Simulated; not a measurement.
# Charge state −2 of Cu_Al in AlN (P6_3mc)

How does the lattice of AlN (P6_3mc) respond to Cu_Al at charge −2, and which states lie at the filling edge? The model is a cell of 72 host atoms with 1 Al taken out and 1 Cu put in.

Program: an electronic-structure code. Level of theory: plane-wave PAW DFT, r2SCAN; relaxation and single points of a defect supercell at fixed charge in a uniform background. Results are calculated unless marked as measured.

**1. The starting structure**

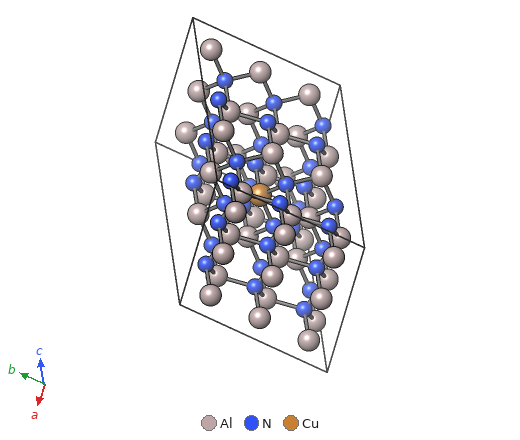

Start, viewed from a free direction; aluminium light grey, nitrogen blue, copper orange. Some periodic images of atoms are drawn too.

The cell holds 72 atoms: 35 Al, 36 N and 1 Cu. Its edges and angles: a = 9.320 Å, b = 9.320 Å, c = 9.956 Å, α = 90.0°, β = 90.0°, γ = 120.0°. It derives from AlN (space group P6_3mc). Nearest the centre at fractional (0.444, 0.556, 0.500): Cu34 at 0.00 Å, N11 at 1.89 Å, N43 at 1.89 Å, N35 at 1.89 Å, N40 at 1.90 Å, Al9 at 3.07 Å, Al13 at 3.07 Å, Al41 at 3.07 Å. The cell carries charge −2.

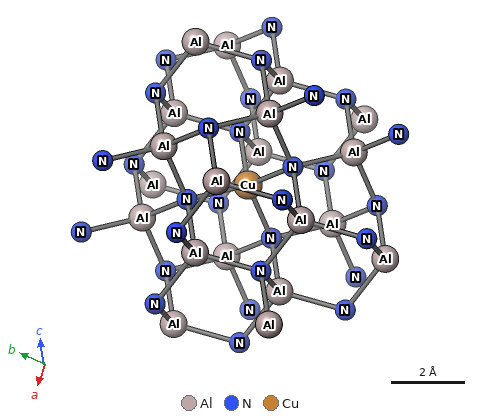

The atoms within 5 Å of the centre.

As a file:

```xyz
72
Lattice="9.3196 0.0000 0.0000 -4.6598 8.0710 0.0000 0.0000 0.0000 9.9565" Properties=species:S:1:pos:R:3 pbc="T T T"
Al    1.5533    0.8968    2.4852
Al    0.0000    1.7936    4.9743
N     1.5533    0.8968    4.3848
N     0.0000    1.7936    1.8957
Al    1.5533    0.8968    7.4634
Al    0.0000    1.7936    9.9525
N     1.5533    0.8968    9.3631
N     0.0000    1.7936    6.8739
Al    0.0000    3.5871    2.4852
Al   -1.5533    4.4839    4.9743
N     0.0000    3.5871    4.3848
N    -1.5533    4.4839    1.8957
Al    0.0000    3.5871    7.4634
Al   -1.5533    4.4839    9.9525
N     0.0000    3.5871    9.3631
N    -1.5533    4.4839    6.8739
Al   -1.5533    6.2774    2.4852
Al   -3.1065    7.1742    4.9743
N    -1.5533    6.2774    4.3848
N    -3.1065    7.1742    1.8957
Al   -1.5533    6.2774    7.4634
Al   -3.1065    7.1742    9.9525
N    -1.5533    6.2774    9.3631
N    -3.1065    7.1742    6.8739
Al    4.6598    0.8968    2.4852
Al    3.1065    1.7936    4.9743
N     4.6598    0.8968    4.3848
N     3.1065    1.7936    1.8957
Al    4.6598    0.8968    7.4634
Al    3.1065    1.7936    9.9525
N     4.6598    0.8968    9.3631
N     3.1065    1.7936    6.8739
Al    3.1065    3.5871    2.4852
Cu    1.5533    4.4839    4.9743
N     3.1065    3.5871    4.3848
N     1.5533    4.4839    1.8957
Al    3.1065    3.5871    7.4634
Al    1.5533    4.4839    9.9525
N     3.1065    3.5871    9.3631
N     1.5533    4.4839    6.8739
Al    1.5533    6.2774    2.4852
Al    0.0000    7.1742    4.9743
N     1.5533    6.2774    4.3848
N     0.0000    7.1742    1.8957
Al    1.5533    6.2774    7.4634
Al    0.0000    7.1742    9.9525
N     1.5533    6.2774    9.3631
N     0.0000    7.1742    6.8739
Al    7.7663    0.8968    2.4852
Al    6.2130    1.7936    4.9743
N     7.7663    0.8968    4.3848
N     6.2130    1.7936    1.8957
Al    7.7663    0.8968    7.4634
Al    6.2130    1.7936    9.9525
N     7.7663    0.8968    9.3631
N     6.2130    1.7936    6.8739
Al    6.2130    3.5871    2.4852
Al    4.6598    4.4839    4.9743
N     6.2130    3.5871    4.3848
N     4.6598    4.4839    1.8957
Al    6.2130    3.5871    7.4634
Al    4.6598    4.4839    9.9525
N     6.2130    3.5871    9.3631
N     4.6598    4.4839    6.8739
Al    4.6598    6.2774    2.4852
Al    3.1065    7.1742    4.9743
N     4.6598    6.2774    4.3848
N     3.1065    7.1742    1.8957
Al    4.6598    6.2774    7.4634
Al    3.1065    7.1742    9.9525
N     4.6598    6.2774    9.3631
N     3.1065    7.1742    6.8739
```

The host's dielectric constants go in as inputs: (4.49, 4.49, 4.72) for the electrons alone, (8.15, 8.15, 9.65) with the ions, computed on the host (DFPT, PBEsol, on the r2SCAN cell), and a cell off the functional's own equilibrium shifts the ionic part.

The cell's shortest repeat is 9.3 Å.

**2. Relaxation, r2SCAN**

Random displacements of about 0.05 Å break the site symmetry at the start, so that the relaxation can reach a distorted minimum if there is one. Forces are taken at one point at (¼, ¼, ¼). The cell holds 2 electrons more than the neutral one, with a uniform background that keeps it neutral on the whole.

The input, qm2.relax/input.yaml:

```yaml
crystal:
  lattice:
    - [9.31956554, 9.0e-08, 0.0]
    - [-4.65978284, 8.07098046, 0.0]
    - [0.0, 0.0, 9.95647772]
  atoms:
    - { symbol: Al, position: [0.22222222, 0.11111111, 0.24960167] }
    - { symbol: Al, position: [0.11111111, 0.22222222, 0.49960167] }
    - { symbol: "N", position: [0.22222222, 0.11111111, 0.44039833] }
    - { symbol: "N", position: [0.11111111, 0.22222222, 0.19039833] }
    - { symbol: Al, position: [0.22222222, 0.11111111, 0.74960167] }
    - { symbol: Al, position: [0.11111111, 0.22222222, 0.99960167] }
    - { symbol: "N", position: [0.22222222, 0.11111111, 0.94039833] }
    - { symbol: "N", position: [0.11111111, 0.22222222, 0.69039833] }
    - { symbol: Al, position: [0.22222222, 0.44444444, 0.24960167] }
    - { symbol: Al, position: [0.11111111, 0.55555556, 0.49960167] }
    - { symbol: "N", position: [0.22222222, 0.44444444, 0.44039833] }
    - { symbol: "N", position: [0.11111111, 0.55555556, 0.19039833] }
    - { symbol: Al, position: [0.22222222, 0.44444444, 0.74960167] }
    - { symbol: Al, position: [0.11111111, 0.55555556, 0.99960167] }
    - { symbol: "N", position: [0.22222222, 0.44444444, 0.94039833] }
    - { symbol: "N", position: [0.11111111, 0.55555556, 0.69039833] }
    - { symbol: Al, position: [0.22222222, 0.77777778, 0.24960167] }
    - { symbol: Al, position: [0.11111111, 0.88888889, 0.49960167] }
    - { symbol: "N", position: [0.22222222, 0.77777778, 0.44039833] }
    - { symbol: "N", position: [0.11111111, 0.88888889, 0.19039833] }
    - { symbol: Al, position: [0.22222222, 0.77777778, 0.74960167] }
    - { symbol: Al, position: [0.11111111, 0.88888889, 0.99960167] }
    - { symbol: "N", position: [0.22222222, 0.77777778, 0.94039833] }
    - { symbol: "N", position: [0.11111111, 0.88888889, 0.69039833] }
    - { symbol: Al, position: [0.55555556, 0.11111111, 0.24960167] }
    - { symbol: Al, position: [0.44444444, 0.22222222, 0.49960167] }
    - { symbol: "N", position: [0.55555556, 0.11111111, 0.44039833] }
    - { symbol: "N", position: [0.44444444, 0.22222222, 0.19039833] }
    - { symbol: Al, position: [0.55555556, 0.11111111, 0.74960167] }
    - { symbol: Al, position: [0.44444444, 0.22222222, 0.99960167] }
    - { symbol: "N", position: [0.55555556, 0.11111111, 0.94039833] }
    - { symbol: "N", position: [0.44444444, 0.22222222, 0.69039833] }
    - { symbol: Al, position: [0.55555556, 0.44444444, 0.24960167] }
    - { symbol: Cu, position: [0.44444444, 0.55555556, 0.49960167] }
    - { symbol: "N", position: [0.55555556, 0.44444444, 0.44039833] }
    - { symbol: "N", position: [0.44444444, 0.55555556, 0.19039833] }
    - { symbol: Al, position: [0.55555556, 0.44444444, 0.74960167] }
    - { symbol: Al, position: [0.44444444, 0.55555556, 0.99960167] }
    - { symbol: "N", position: [0.55555556, 0.44444444, 0.94039833] }
    - { symbol: "N", position: [0.44444444, 0.55555556, 0.69039833] }
    - { symbol: Al, position: [0.55555556, 0.77777778, 0.24960167] }
    - { symbol: Al, position: [0.44444444, 0.88888889, 0.49960167] }
    - { symbol: "N", position: [0.55555556, 0.77777778, 0.44039833] }
    - { symbol: "N", position: [0.44444444, 0.88888889, 0.19039833] }
    - { symbol: Al, position: [0.55555556, 0.77777778, 0.74960167] }
    - { symbol: Al, position: [0.44444444, 0.88888889, 0.99960167] }
    - { symbol: "N", position: [0.55555556, 0.77777778, 0.94039833] }
    - { symbol: "N", position: [0.44444444, 0.88888889, 0.69039833] }
    - { symbol: Al, position: [0.88888889, 0.11111111, 0.24960167] }
    - { symbol: Al, position: [0.77777778, 0.22222222, 0.49960167] }
    - { symbol: "N", position: [0.88888889, 0.11111111, 0.44039833] }
    - { symbol: "N", position: [0.77777778, 0.22222222, 0.19039833] }
    - { symbol: Al, position: [0.88888889, 0.11111111, 0.74960167] }
    - { symbol: Al, position: [0.77777778, 0.22222222, 0.99960167] }
    - { symbol: "N", position: [0.88888889, 0.11111111, 0.94039833] }
    - { symbol: "N", position: [0.77777778, 0.22222222, 0.69039833] }
    - { symbol: Al, position: [0.88888889, 0.44444444, 0.24960167] }
    - { symbol: Al, position: [0.77777778, 0.55555556, 0.49960167] }
    - { symbol: "N", position: [0.88888889, 0.44444444, 0.44039833] }
    - { symbol: "N", position: [0.77777778, 0.55555556, 0.19039833] }
    - { symbol: Al, position: [0.88888889, 0.44444444, 0.74960167] }
    - { symbol: Al, position: [0.77777778, 0.55555556, 0.99960167] }
    - { symbol: "N", position: [0.88888889, 0.44444444, 0.94039833] }
    - { symbol: "N", position: [0.77777778, 0.55555556, 0.69039833] }
    - { symbol: Al, position: [0.88888889, 0.77777778, 0.24960167] }
    - { symbol: Al, position: [0.77777778, 0.88888889, 0.49960167] }
    - { symbol: "N", position: [0.88888889, 0.77777778, 0.44039833] }
    - { symbol: "N", position: [0.77777778, 0.88888889, 0.19039833] }
    - { symbol: Al, position: [0.88888889, 0.77777778, 0.74960167] }
    - { symbol: Al, position: [0.77777778, 0.88888889, 0.99960167] }
    - { symbol: "N", position: [0.88888889, 0.77777778, 0.94039833] }
    - { symbol: "N", position: [0.77777778, 0.88888889, 0.69039833] }
  host:
    repeats: [3, 3, 2]
    atoms:
      - { symbol: Al, position: [0.66666667, 0.33333333, 0.49920333] }
      - { symbol: Al, position: [0.33333333, 0.66666667, 0.99920333] }
      - { symbol: "N", position: [0.66666667, 0.33333333, 0.88079667] }
      - { symbol: "N", position: [0.33333333, 0.66666667, 0.38079667] }
total_charge: -2
basis:
  ecutwfc: 500
  xc_grid: 2
hamiltonian:
  xc: r2scan
  pseudopotentials: { kind: paw, paw: { folder: soft_1 } }
kpoints:
  mp_grid: { grid: [1, 1, 1], shift: [0.25, 0.25, 0.25] }
scf:
  occupations: { method: fixed }
  max_iter: 60
output:
  forces: true
  charged_corrections:
    epsilon: [4.49, 4.49, 4.72]
    static_epsilon: [8.15, 8.15, 9.65]
    defect_position: [0.444444, 0.555556, 0.499602]
relax:
  f_tol: 0.02
  max_steps: 80
  random_displacement: { amplitude: 0.05, seed: 9278 }
checkpoint:
  write: "../qm2.relax.run"
  compress: false
  write_wavefunctions: true
  write_every: 100000
```

Run with:

```
$ dft run input.yaml --threads 4 --pin off --max-ram 15073MiB --backend cpu --events-out ev --progress --plain --runs-dir out
```

Numbers of over 12 decimals in the logs are rounded to 6 here.

Output:

```text
[... repeated set-up lines and file paths are left out, and long positions are rounded to six places ...]
Engine: dft, x86_64-unknown-linux-gnu
Pseudopotentials: kind: paw
Pseudopotential: Al, paw, valence charge 3, recommended cutoff 500 eV (meta_gga), soft_1/Al.paw
Pseudopotential: N, paw, valence charge 5, recommended cutoff 500 eV (meta_gga), soft_1/N.paw
Pseudopotential: Cu, paw, valence charge 19, recommended cutoff 500 eV (meta_gga), soft_1/Cu.paw
Functional definition: r2SCAN
  parameter k0 = 0.174
  parameter k1 = 0.065
  parameter a1 = 4.9479
  exchange = r2scan_x(k0 = k0, k1 = k1, a1 = a1)
  correlation = r2scan_c
Crystal: 72 atoms, lattice volume = 748.907 Å³
Basis set: ecut = 500 eV, 18913 PW (Γ), exchange–correlation on 144×144×150 points (8 copies of the dense FFT grid, shifted against one another)
Bands: 225, of which v1, the nominal top of the filled ones, is band 153 counted from 1 (152 counted from 0)
Symmetry: 1 space group operations
k-points: 1
Non-local potential: Al, projectors of the file, l = 0: 2, l = 1: 2, l = 2: 1
Non-local potential: N, projectors of the file, l = 0: 2, l = 1: 2, l = 2: 1
Non-local potential: Cu, projectors of the file, l = 0: 3, l = 1: 2, l = 2: 3, l = 3: 1
PAW form: soft (Blöchl's): semilocal exchange-correlation on the pseudo side does not see the compensation charge
PAW frozen core: Al, regenerated for the run's functional (the file was generated under x = pbe(κ = 0.804, μ = 0.219515), c = pbe(β = 0.066725))
PAW frozen core: N, regenerated for the run's functional (the file was generated under x = pbe(κ = 0.804, μ = 0.219515), c = pbe(β = 0.066725))
PAW frozen core: Cu, regenerated for the run's functional (the file was generated under x = pbe(κ = 0.804, μ = 0.219515), c = pbe(β = 0.066725))
PAW one-centre angular grid: Al, 302 points (default); XC on 160 Gauss nodes
PAW one-centre angular grid: N, 302 points (default); XC on 160 Gauss nodes
PAW one-centre angular grid: Cu, 590 points (default); XC on 160 Gauss nodes
Initial density: superposition of atomic densities (chi_scale 0.1, normalization cell, long waves kept (reshape's long-wave potential 0.26 eV rms))
Initial wavefunctions: pseudopotential atomic-orbital guess
Functional: x = r2scan, c = r2scan; τ floored in thin density (d = 2e-4 eV/Å³)
SCF iter   1: F=—  HF=-39522.897737 eV  |F-HF|=—  |Δ(HF+E_count)|=         —  Δρ=1.29e-1  dr2=1.58e2  dr2_τ=1.83e1  ethr=3.10e-3  ⟨swp⟩=5.0  Hψ=705  notcnv=0  defer=66
preconditioner: auto → Resta (q_TF=auto, 2.350 Å⁻¹)  ε∞=3.4  [insulator: Δε(μ)=4.872 eV  Ē_g=15.050 eV  n_scr=162 (ndim 8)  ℏωp=23.4 eV  f_vac=0.000  ε∞_Penn≈3.4]
SCF iter   2: F=—  HF=-39487.066714 eV  |F-HF|=—  |Δ(HF+E_count)|=    3.58e1  Δρ=5.61e-2  dr2=1.54e1  dr2_τ=3.25e0  ethr=3.10e-3  ⟨swp⟩=3.0  Hψ=399  notcnv=0  defer=69
SCF iter   3: F=—  HF=-39492.505596 eV  |F-HF|=—  |Δ(HF+E_count)|=    5.44e0  Δρ=4.86e-2  dr2=1.21e1  dr2_τ=2.91e-1  ethr=3.10e-3  ⟨swp⟩=3.0  Hψ=449  notcnv=0  defer=68
SCF iter   4: F=—  HF=-39490.116066 eV  |F-HF|=—  |Δ(HF+E_count)|=    2.39e0  Δρ=2.11e-2  dr2=1.88e0  dr2_τ=1.11e-1  ethr=3.10e-3  ⟨swp⟩=3.0  Hψ=395  notcnv=0  defer=68
SCF iter   5: F=—  HF=-39490.166873 eV  |F-HF|=—  |Δ(HF+E_count)|=   5.08e-2  Δρ=4.94e-3  dr2=1.09e-1  dr2_τ=4.25e-3  ethr=6.13e-4  ⟨swp⟩=2.0  Hψ=389  notcnv=0  defer=68
SCF iter   6: F=—  HF=-39490.172692 eV  |F-HF|=—  |Δ(HF+E_count)|=   5.82e-3  Δρ=7.30e-4  dr2=3.81e-3  dr2_τ=3.53e-4  ethr=3.56e-5  ⟨swp⟩=2.0  Hψ=388  notcnv=0  defer=70
SCF iter   7: F=—  HF=-39490.173125 eV  |F-HF|=—  |Δ(HF+E_count)|=   4.33e-4  Δρ=4.34e-4  dr2=1.18e-3  dr2_τ=3.69e-5  ethr=1.24e-6  ⟨swp⟩=2.0  Hψ=276  notcnv=0  defer=70
SCF iter   8: F=—  HF=-39490.173082 eV  |F-HF|=—  |Δ(HF+E_count)|=   4.35e-5  Δρ=1.64e-4  dr2=1.94e-4  dr2_τ=7.10e-6  ethr=3.85e-7  ⟨swp⟩=2.0  Hψ=272  notcnv=0  defer=70
SCF iter   9: F=-39490.173083 eV  HF=-39490.173083 eV  |F-HF|=6.94e-7  |Δ(HF+E_count)|=   1.45e-6  Δρ=1.82e-5  dr2=2.20e-6  dr2_τ=4.34e-7  ethr=3.27e-9  ⟨swp⟩=3.0  Hψ=661  notcnv=0
SCF 1 converged in 9 iterations: F = -39490.173083 eV  dr2 = 2.20e-6
  greatest PAW one-centre occupation: 1.002 electrons in one spin orbital (limit 2), on the Cu atom at site 33 (counted from 0), in its partial waves of l = 0
relax step   1: F+E_penalty+E_count = -39490.17308260 eV  Δ(F+E_penalty+E_count) = +0.000e0 eV  max|allowed force component| = 4.152e0 eV/Å  Δτ_max = 0.0000 Å  (9 SCF iters, dr2 threshold 1.00e-5 eV, accepted)
[...]
relax step   2: F+E_penalty+E_count = -39492.62299815 eV  Δ(F+E_penalty+E_count) = -2.450e0 eV  max|allowed force component| = 2.386e0 eV/Å  Δτ_max = 0.0917 Å  (7 SCF iters, dr2 threshold 1.00e-4 eV, accepted)
relax step   3: F+E_penalty+E_count = -39493.55859833 eV  Δ(F+E_penalty+E_count) = -9.356e-1 eV  max|allowed force component| = 2.518e-1 eV/Å  Δτ_max = 0.1700 Å  (7 SCF iters, dr2 threshold 1.00e-4 eV, accepted)
relax step   4: F+E_penalty+E_count = -39493.55588141 eV  Δ(F+E_penalty+E_count) = +2.717e-3 eV  max|allowed force component| = 2.729e-1 eV/Å  Δτ_max = 0.0314 Å  (7 SCF iters, dr2 threshold 3.96e-6 eV, rejected (line search))
relax step   5: F+E_penalty+E_count = -39493.58061340 eV  Δ(F+E_penalty+E_count) = -2.202e-2 eV  max|allowed force component| = 4.457e-2 eV/Å  Δτ_max = 0.0154 Å  (8 SCF iters, accepted)
relax step   6: F+E_penalty+E_count = -39493.58027368 eV  Δ(F+E_penalty+E_count) = +3.397e-4 eV  max|allowed force component| = 3.318e-2 eV/Å  Δτ_max = 0.0225 Å  (7 SCF iters, rejected (line search))
[...]
relax step   7: F+E_penalty+E_count = -39493.58124550 eV  Δ(F+E_penalty+E_count) = -6.321e-4 eV  max|allowed force component| = 9.832e-3 eV/Å  Δτ_max = 0.0101 Å  (7 SCF iters, accepted)
NSCF: frozen V_eff on 1 k-points
the band table was solved once a step of the walk had ended and its energy, with any forces and stress, was formed, with the checks that follow a solve (1205 applications of the Hamiltonian). They found nothing against the state; [...]
iter 1 solved again at ethr=4.28e-12 eV; its pass at ethr=3.10e-3 eV (dr2=1.31e-8 eV) is discarded
SCF iter   1: F=—  HF=-39493.581245 eV  |F-HF|=—  |Δ(HF+E_count)|=         —  Δρ=1.47e-6  dr2=1.31e-8  dr2_τ=6.70e-10  ethr=4.28e-12  ⟨swp⟩=1.0  Hψ=625  notcnv=0
SCF iter   2: F=-39493.581245 eV  HF=-39493.581245 eV  |F-HF|=1.68e-9  |Δ(HF+E_count)|=   5.72e-9  Δρ=1.01e-6  dr2=6.64e-9  dr2_τ=1.80e-10  ethr=4.28e-12  ⟨swp⟩=3.0  Hψ=535  notcnv=0
SCF 8 converged in 2 iterations: F = -39493.581245 eV  dr2 = 6.64e-9
NSCF: frozen V_eff on 1 k-points
the band table was solved once a step of the walk had ended and its energy, with any forces and stress, was formed, with the checks that follow a solve (813 applications of the Hamiltonian). They found nothing against the state; [...]
SCF converged after 2 iterations
Free energy (F): -39493.581245 eV
Harris-Foulkes:  -39493.581245 eV  (|F-HF|=1.68e-9)
Internal energy: -39493.581245 eV  (E = F + TS)
E sigma→0 (E₀):  -39493.581245 eV
Fermi energy:    9.515009 eV
--- Per-component energies (eV) ---
  E_band       = -53.028799
  E_kinetic    = 5944.784581
  E_local      = -15082.782082  (includes V_loc(G=0)·N_el)
  E_nonlocal   = 2476.021503
  E_hartree    = 6194.277866
  E_xc         = -3512.267084
  E_vxc        = -4329.011249  (∫ρ·V_xc dr)
  E_paw        = -23145.259419  (= ΣΔE_a)
  E_vpaw       = -1682.729606  (= ΣTr[D̂ρ^β])
  E_aug_tail   = 0.000809  (compensation charges beyond the density's cutoff)
  E_vtau       = 232.126894  (kinetic-family band-sum trace: ∫τ·v_τ [+ j·A + Jᵃ·Aᵃ] dr)
  E_ewald      = -12364.888197
  E_core_change = -3.469223  (= ΣΔE_core)
  E_smearing   = -0.000000  (= −TS)
  E_closure    = 0.000000  (closes the sum)
  E_deformation_potential = -34.520400  (in the stress; not in F)
  Σ components = -39493.581245   (vs F -39493.581245, Δ=0.00e0)
--- Forces (eV/Å), atoms counted from 1 ---
  atom   1  Al    -0.00056461     0.00076071     0.00037563
  atom   2  Al     0.00104701    -0.00142125    -0.00126131
  [... 6 atoms left out ...]
  atom   9  Al    -0.00023733     0.00302030     0.00012631
  [... 1 atom left out ...]
  atom  11  N     -0.00266976    -0.00110650     0.00350539
  [... 1 atom left out ...]
  atom  13  Al    -0.00049254     0.00234897    -0.00194312
  [... 20 atoms left out ...]
  atom  34  Cu    -0.00604848    -0.00113628    -0.00858461
  atom  35  N      0.00093577     0.00146284     0.00448766
  [... 1 atom left out ...]
  atom  37  Al    -0.00022760     0.00207343     0.00026801
  [... 2 atoms left out ...]
  atom  40  N      0.00178972     0.00060556     0.01008710
  atom  41  Al    -0.00138785    -0.00097141     0.00227294
  [... 1 atom left out ...]
  atom  43  N      0.00114504     0.00477226     0.00407747
  [... 1 atom left out ...]
  atom  45  Al    -0.00165086    -0.00079660    -0.00270329
  [... 27 atoms left out ...]
  max |Σ_I F_I| component: 1.84e-2 eV/Å
--- Charged-cell corrections in eV (Makov–Payne, q = -2.000 e, ε = [8.150, 8.150, 9.650]) ---
  F (periodic)     = -39493.581245  (uncorrected; the corrections below are reported, never added to it)
  E_corr1          = +1.051110  (monopole, q²α_M/2ε̄L, of the cell on which ε is isotropic)
  F Makov-Payne    = -39492.530136  (F + E_corr1; no measured alignment; for a localised charge, not one spread in a band: unchecked)
  no potential alignment in this run, which stands beside a crystal: run the host's input off dft write-host-input, and read the two finished runs by dft place-levels (neither reads a slab, a wire or a sheet, whose cell leaves a vacuum)
--- Band table (eV) ---
  k-point 0: bands = ["-104.8764", "-60.7474", "-60.7426", "-60.7228", [... 217 left out ...] "17.9500", "17.9687", "18.0569", "18.1699"]
--- Relaxed structure (7 steps of the walk, 5 accepted, 0 SCFs on fresh bases) ---
  F+E_penalty+E_count = -39493.58124550 eV   max|allowed force component| = 9.832e-3 eV/Å
  atoms:
    - { symbol: Al, position: [0.222740, 0.111991, 0.249664] }
    - { symbol: Al, position: [0.113805, 0.226369, 0.498354] }
    [... 6 atoms left out ...]
    - { symbol: Al, position: [0.223958, 0.445540, 0.250551] }
    [... 1 atom left out ...]
    - { symbol: N, position: [0.204399, 0.435748, 0.433331] }
    [... 1 atom left out ...]
    - { symbol: Al, position: [0.223864, 0.445555, 0.748950] }
    [... 20 atoms left out ...]
    - { symbol: Cu, position: [0.443519, 0.557556, 0.508878] }
    - { symbol: N, position: [0.563983, 0.436683, 0.433557] }
    [... 1 atom left out ...]
    - { symbol: Al, position: [0.555177, 0.445485, 0.748960] }
    [... 2 atoms left out ...]
    - { symbol: N, position: [0.444876, 0.555756, 0.714297] }
    - { symbol: Al, position: [0.555211, 0.776787, 0.250492] }
    [... 1 atom left out ...]
    - { symbol: N, position: [0.565027, 0.796378, 0.433258] }
    [... 1 atom left out ...]
    - { symbol: Al, position: [0.555135, 0.776806, 0.748934] }
    [... 27 atoms left out ...]
```

Run time: 1.9 min. Hardware: 4 threads of Intel Xeon Platinum 8375C at 2.90GHz (Ice Lake), shared host; peak memory 1.8 GiB; 7 min of CPU time.

(Continued in part 2 of 2.)

[Logs are printed without paths, hosts, clocks, repeated set-up lines and the standing remarks that a program may print on its own settings, such as how far it seeks lower states.]

[Hosts, paths, dates, database ids (printed as entryN), source tags and the programs' standing remarks are cut or masked in the printed files.]

[A defect's name tells the site on which it was built; relaxed atoms can leave that site.]

[For some hosts the program warned that the k-mesh of the response run may be too coarse for force constants and the static dielectric constant; such warnings are not shown here.]
